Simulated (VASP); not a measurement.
**Single-point calculation of Si (part 1 of 2)**

Si (36 atoms in the cell), computed with Kohn-Sham DFT of a periodic cell, LDA, VASP PAW LDA potentials, recommended, no spin polarisation (VASP 6.6.1).

The structure derives from a Materials Project entry. It belongs to a series of runs on one base structure; here: grid = ENCUT=350 dk=1.6 cell=3x3x2 ISMEAR=0 SIGMA=0.05 LREAL=Auto EDIFF=1e-06.

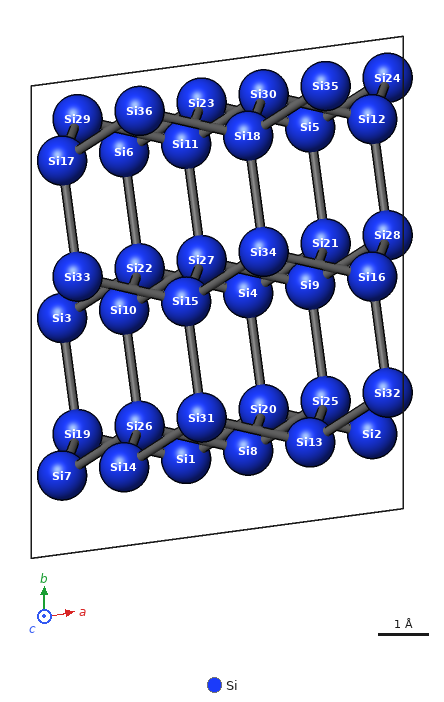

*The input geometry (ball-and-stick view of the reduced cell, along the c axis; atoms are numbered from 1 in the order of the input). An atom can appear more than once, as a periodic image.*

Near neighbours in the periodic cell (some may lie outside the picture): Si has 4 Si at 2.36 Å.

INCAR
```
ALGO = Fast
EDIFF = 1E-6
ENCUT = 350
ISIF = 2
ISMEAR = 0
KPAR = 1
LASPH = True
LCHARG = False
LREAL = Auto
LWAVE = False
NBANDS = 83
NCORE = 2
NELM = 120
PREC = Accurate
SIGMA = 0.05
```

KPOINTS
```
k-points
0
Gamma
  1 1 1
```

POSCAR
```
Si
1.0
    0.0000000000      8.1655535595      8.1655535595
    8.1655535595      0.0000000000      8.1655535595
    5.4437023730      5.4437023730      0.0000000000
Si
36
Direct
    0.1666666667      0.1666666667      0.2500000000
    0.1666666667      0.1666666667      0.7500000000
    0.1666666667      0.5000000000      0.2500000000
    0.1666666667      0.5000000000      0.7500000000
    0.1666666667      0.8333333333      0.2500000000
    0.1666666667      0.8333333333      0.7500000000
    0.5000000000      0.1666666667      0.2500000000
    0.5000000000      0.1666666667      0.7500000000
    0.5000000000      0.5000000000      0.2500000000
    0.5000000000      0.5000000000      0.7500000000
    0.5000000000      0.8333333333      0.2500000000
    0.5000000000      0.8333333333      0.7500000000
    0.8333333333      0.1666666667      0.2500000000
    0.8333333333      0.1666666667      0.7500000000
    0.8333333333      0.5000000000      0.2500000000
    0.8333333333      0.5000000000      0.7500000000
    0.8333333333      0.8333333333      0.2500000000
    0.8333333333      0.8333333333      0.7500000000
    0.2500000000      0.2500000000      0.3750000000
    0.2500000000      0.2500000000      0.8750000000
    0.2500000000      0.5833333333      0.3750000000
    0.2500000000      0.5833333333      0.8750000000
    0.2500000000      0.9166666667      0.3750000000
    0.2500000000      0.9166666667      0.8750000000
    0.5833333333      0.2500000000      0.3750000000
    0.5833333333      0.2500000000      0.8750000000
    0.5833333333      0.5833333333      0.3750000000
    0.5833333333      0.5833333333      0.8750000000
    0.5833333333      0.9166666667      0.3750000000
    0.5833333333      0.9166666667      0.8750000000
    0.9166666667      0.2500000000      0.3750000000
    0.9166666667      0.2500000000      0.8750000000
    0.9166666667      0.5833333333      0.3750000000
    0.9166666667      0.5833333333      0.8750000000
    0.9166666667      0.9166666667      0.3750000000
    0.9166666667      0.9166666667      0.8750000000
```

Launch command:
```bash
cat potpaw_LDA.64/Si/POTCAR > POTCAR
mpirun -np 4 vasp_std > vasp.out
```

OSZICAR
```
N       E                     dE             d eps       ncg     rms          rms(c)
DAV:   1     0.307984022595E+03    0.30798E+03   -0.44392E+04   168   0.104E+03
DAV:   2    -0.165440680311E+03   -0.47342E+03   -0.45273E+03   208   0.172E+02
DAV:   3    -0.205398213894E+03   -0.39958E+02   -0.38445E+02   208   0.431E+01
DAV:   4    -0.206806426122E+03   -0.14082E+01   -0.13947E+01   200   0.930E+00
DAV:   5    -0.206857535590E+03   -0.51109E-01   -0.50832E-01   208   0.165E+00    0.222E+01
RMM:   6    -0.202697959739E+03    0.41596E+01   -0.22293E+00   168   0.330E+00    0.134E+01
RMM:   7    -0.200742999117E+03    0.19550E+01   -0.58167E+00   175   0.533E+00    0.941E-01
RMM:   8    -0.200771078493E+03   -0.28079E-01   -0.51699E-01   177   0.207E+00    0.462E-01
RMM:   9    -0.200788591275E+03   -0.17513E-01   -0.19456E-01   195   0.108E+00    0.480E-01
RMM:  10    -0.200792775271E+03   -0.41840E-02   -0.33264E-02   204   0.531E-01    0.724E-01
RMM:  11    -0.200789642892E+03    0.31324E-02   -0.93930E-03   185   0.299E-01    0.423E-01
RMM:  12    -0.200789687937E+03   -0.45045E-04   -0.17303E-03   195   0.134E-01    0.365E-01
RMM:  13    -0.200789741237E+03   -0.53300E-04   -0.36335E-04   207   0.509E-02    0.426E-01
RMM:  14    -0.200789693036E+03    0.48201E-04   -0.12068E-04   189   0.322E-02    0.138E-01
RMM:  15    -0.200789695882E+03   -0.28457E-05   -0.40839E-05   194   0.169E-02    0.981E-02
RMM:  16    -0.200789695856E+03    0.25870E-07   -0.88925E-06   178   0.796E-03
   1 F= -.20078970E+03 E0= -.20078970E+03  d E =-.554687E-13
```

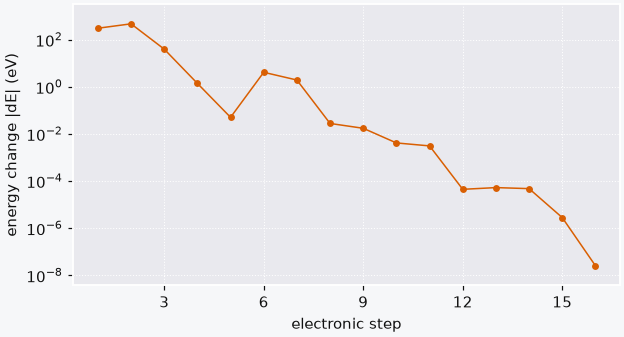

*Convergence of the self-consistent field: energy change |dE| against the electronic step.*

It takes 16 electronic steps. The density is held fixed in the first few steps, and dE rises again when its update begins.

Parts of OUTCAR
```
EDIFF = 1E-6
   ENCUT = 350
   ISIF = 2
   ISMEAR = 0
   LASPH = True
   LREAL = Auto
   NELM = 120
   PREC = Accurate

 Found      1 irreducible k-points:

 Following reciprocal coordinates:
            Coordinates               Weight
  0.000000  0.000000  0.000000      1.000000
   k-points           NKPTS =      1   k-points in BZ     NKDIM =      1   number of bands    NBANDS=     84
   number of dos      NEDOS =    301   number of ions     NIONS =     36
   total plane-waves  NPLWV = 235200
   dimension x,y,z NGX =    70 NGY =   70 NGZ =   48
   dimension x,y,z NGXF=   140 NGYF=  140 NGZF=   96
   ions per type =              36
   NGX,Y,Z   is equivalent  to a cutoff of  10.08, 10.08, 10.37 a.u.
   NGXF,Y,Z  is equivalent  to a cutoff of  20.15, 20.15, 20.73 a.u.
 SYSTEM =  unknown system
   PREC   = accura    normal or accurate (medium, high low for compatibility)
   ISTART =      0    job   : 0-new  1-cont  2-samecut
   ICHARG =      2    charge: 1-file 2-atom 10-const
   ISPIN  =      1    spin polarized calculation?
   LNONCOLLINEAR =      F non collinear calculations
   LSORBIT =      F    spin-orbit coupling
   LASPH  =      T    aspherical Exc in radial PAW
   ENCUT  =  350.0 eV  25.72 Ry    5.07 a.u.  17.62 17.62 11.74*2*pi/ulx,y,z
   NELM   =    120;   NELMIN=  2; NELMDL= -5     # of ELM steps
   EDIFF  = 0.1E-05   stopping-criterion for ELM
   LREAL  =      T    real-space projection
   EDIFFG = 0.1E-04   stopping-criterion for IOM
   NSW    =      0    number of steps for IOM
   IBRION =     -1    ionic relax: 0-MD 1-quasi-New 2-CG
   NFREE  =      0    steps in history (QN), initial steepest desc. (CG)
   ISIF   =      2    stress and relaxation
   ISYM   =      2    0-nonsym 1-usesym 2-fastsym
   POTIM  = 0.5000    time-step for ionic-motion
   TEBEG  =    0.0;   TEEND  =   0.0 temperature during run
   PSTRESS=    0.0 pullay stress
   NELECT =     144.0000    total number of electrons
   NUPDOWN=      -1.0000    fix difference up-down
   EMIN   =  10.00;   EMAX   =-10.00  energy-range for DOS
   EFERMI =   0.00;   METHOD = LEGACY
   ISMEAR =     0;   SIGMA  =   0.05  broadening in eV -4-tet -1-fermi 0-gaus
   EFERMI_NEDOS =   21; number of points for ismear=-14 and -15
   IALGO  =     68    algorithm
   IMIX   =      4    mixing-type and parameters
     AMIX     =   0.40;   BMIX     =  1.00
     AMIX_MAG =   1.60;   BMIX_MAG =  1.00
  volume/ion in A,a.u.               =      20.16       136.08
  Fermi-wavevector in a.u.,A,eV,Ry     =   0.954766  1.804247 12.402783  0.911579
  Thomas-Fermi vector in A             =   2.083543
   LORBIT       =      0    0 simple, 1 ext, 2 COOP (PROOUT), +10 PAW based schemes
   GGA     = CA    functional components
   LHFCALC =     F    Hartree Fock is set to
   AEXX    =    0.0000 exact exchange contribution
   IVDW    =     0    specifies the selected vdW correction
   LEPSILON=     F    determine dielectric tensor
   LRPA    =     F    only Hartree local field effects (RPA)
 non-spin polarized calculation
 RMM-DIIS sequential band-by-band and
 Gauss-broadening in eV      SIGMA  =   0.05
  energy-cutoff  :      350.00
  volume of cell :      725.93
 maximum number of plane-waves:     10855
 NGX is ok and might be reduce to    70
   NGX = 35   NGY = 35   NGZ = 23

 number of electron     143.9999994 magnetization

 Free energy of the ion-electron system (eV)
  ---------------------------------------------------
  ext. energy  EPLUGINS =         0.00000000
  ---------------------------------------------------
  free energy    TOTEN  =      -200.78969586 eV

  energy without entropy =     -200.78969586  energy(sigma->0) =     -200.78969586

 E-fermi :   6.0775     XC(G=0):  -9.5466     alpha+bet :-12.0014

 val. band max:        5.8179286175   @ k =   0.0000   0.0000   0.0000
 cond. band min:       6.3678409434   @ k =   0.0000   0.0000   0.0000
 fundamental gap:      0.5499123260
 Fermi energy:         6.0775425643

 k-point     1 :       0.0000    0.0000    0.0000
  band No.  band energies     occupation
      1      -6.1400      2.00000
      2      -4.7685      2.00000
      3      -4.7685      2.00000
      4      -4.7685      2.00000
      5      -4.7685      2.00000
      6      -4.2423      2.00000
      7      -4.2423      2.00000
      8      -4.0312      2.00000
      9      -4.0312      2.00000
     10      -3.8029      2.00000
     11      -3.0779      2.00000
     12      -3.0779      2.00000
     13      -3.0779      2.00000
     14      -3.0779      2.00000
     15      -2.8932      2.00000
     16      -2.8932      2.00000
     17      -2.8614      2.00000
     18      -2.8614      2.00000
     19      -1.2064      2.00000
     20      -1.0650      2.00000
     21      -1.0650      2.00000
     22      -0.9490      2.00000
     23      -0.9490      2.00000
     24      -0.7711      2.00000
     25      -0.7711      2.00000
     26      -0.7711      2.00000
     27      -0.7711      2.00000
     28      -0.2447      2.00000
     29      -0.2447      2.00000
     30       0.4520      2.00000
     31       0.4520      2.00000
     32       0.4520      2.00000
     33       0.4520      2.00000
     34       0.7799      2.00000
     35       0.7799      2.00000
     36       1.3386      2.00000
     37       1.3387      2.00000
     38       1.7596      2.00000
     39       1.7596      2.00000
     40       2.1354      2.00000
     41       2.1354      2.00000
     42       2.1354      2.00000
     43       2.1354      2.00000
     44       2.7173      2.00000
     45       2.7173      2.00000
     46       3.0021      2.00000
     47       3.0021      2.00000
     48       3.2334      2.00000
     49       3.2334      2.00000
     50       3.2334      2.00000
     51       3.2334      2.00000
     52       3.3708      2.00000
     53       3.3708      2.00000
     54       3.3783      2.00000
     55       3.3783      2.00000
     56       3.6781      2.00000
     57       3.6781      2.00000
     58       4.5081      2.00000
     59       4.5081      2.00000
     60       4.5869      2.00000
     61       4.6141      2.00000
     62       4.7901      2.00000
     63       4.7901      2.00000
     64       4.7901      2.00000
     65       4.7901      2.00000
     66       4.7974      2.00000
     67       4.7974      2.00000
     68       4.7974      2.00000
     69       4.7974      2.00000
     70       5.7863      2.00000
     71       5.7887      2.00000
     72       5.8179      2.00000
     73       6.3678      0.00000
     74       6.3678      0.00000
     75       6.6994      0.00000
     76       6.6994      0.00000
     77       6.6994      0.00000
     78       6.6994      0.00000
     79       7.1743      0.00000
     80       7.1786      0.00000
     81       7.1816      0.00000
     82       7.3802      0.00000
     83       7.3803      0.00000
     84       7.3832      0.00000
```
